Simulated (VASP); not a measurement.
# The crystal structure of VSe₂

VSe₂ in the trigonal space group P3̄m1, with a = 3.277 Å and c = 6.154 Å. This is the relaxed structure, by PBEsol in VASP.

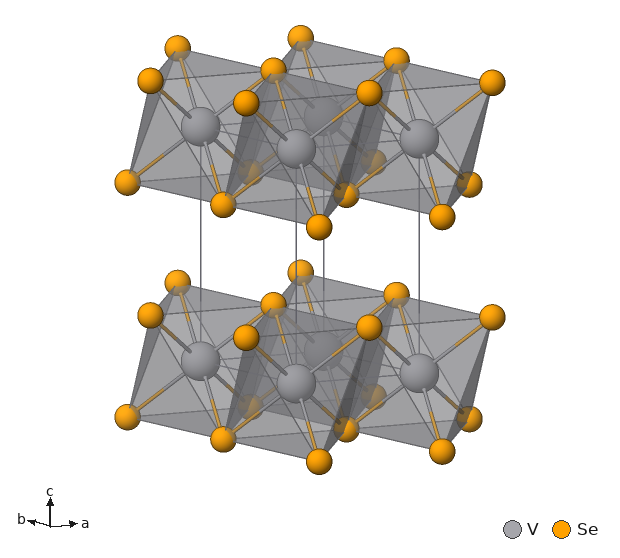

The V atoms sit inside the shaded polyhedra. The frame is the conventional cell. Atoms beyond the cell are drawn where they complete the neighbours of those inside.

Each V has six Se neighbours, 2.46 Å away, at the corners of a distorted octahedron. The VSe₆ octahedra share edges with one another. Each Se is bound to three V. The bonds drawn link the atoms into layers; none run from one layer to the next.

The conventional cell holds 1 formula unit in 57.2 Å³, which makes a density of 6.06 g/cm³. The relaxed cell's volume is 4.3 % smaller than the measured one.

The run (VASP, cell relaxation, PBEsol, spin-polarised, VSe2, 3 atoms, k-mesh 8×8×4, cutoff 520 eV) took 5.2 min on 8 MPI ranks of AMD EPYC 7R43 (Zen 3), shared host.
